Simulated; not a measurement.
# LiMnF₄: contact shifts fall as the crystal warms

LiMnF₄ (space group I4₁/amd, No. 141). Each Mn ion has spin 2; the little of its spin density that sits at the other nuclei shifts their NMR lines. That density was computed with PBEsol (U = 3.9 eV on Mn), relaxed atoms and all moments parallel, and scaled down to the polarisation that a field gives above the ordering temperature, as S(S + 1)/(T − θ), with θ set to zero, which leaves the size of the shifts rough.

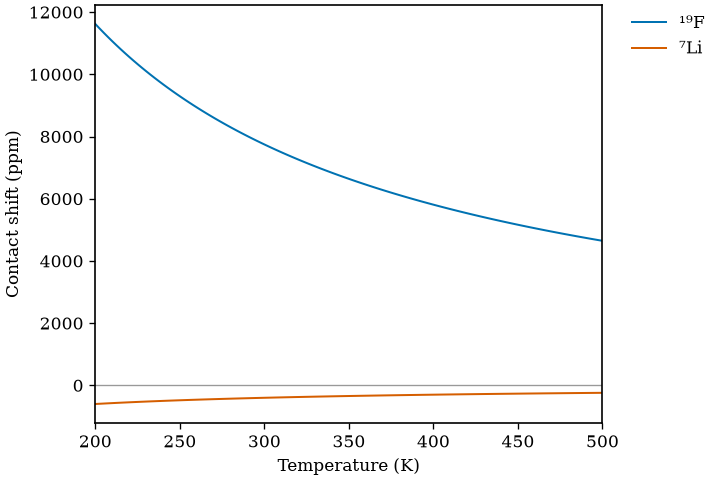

Of the nuclei drawn, F shifts most, from 10600 ppm at 220 K to 4840 ppm at 480 K. That doubling the temperature halves each shift follows from θ = 0 (Curie's law). Where the shift is negative, as on Li, the spin density at the nucleus points against the moments. Ordinary chemical shifts hardly change with temperature, so such a plot tells the two apart. Orbital shifts and those from an anisotropic g aren't included. The run says nothing on whether this crystal structure is the stable one.

Cost of the run (SCF and fields at the nuclei, PBEsol+U, spin-polarised, LiMnF4, 12 atoms, k-mesh 5×5×5, cutoff 420 eV): 9.7 s of wall time on 4 threads of Arm Neoverse V2, shared host.
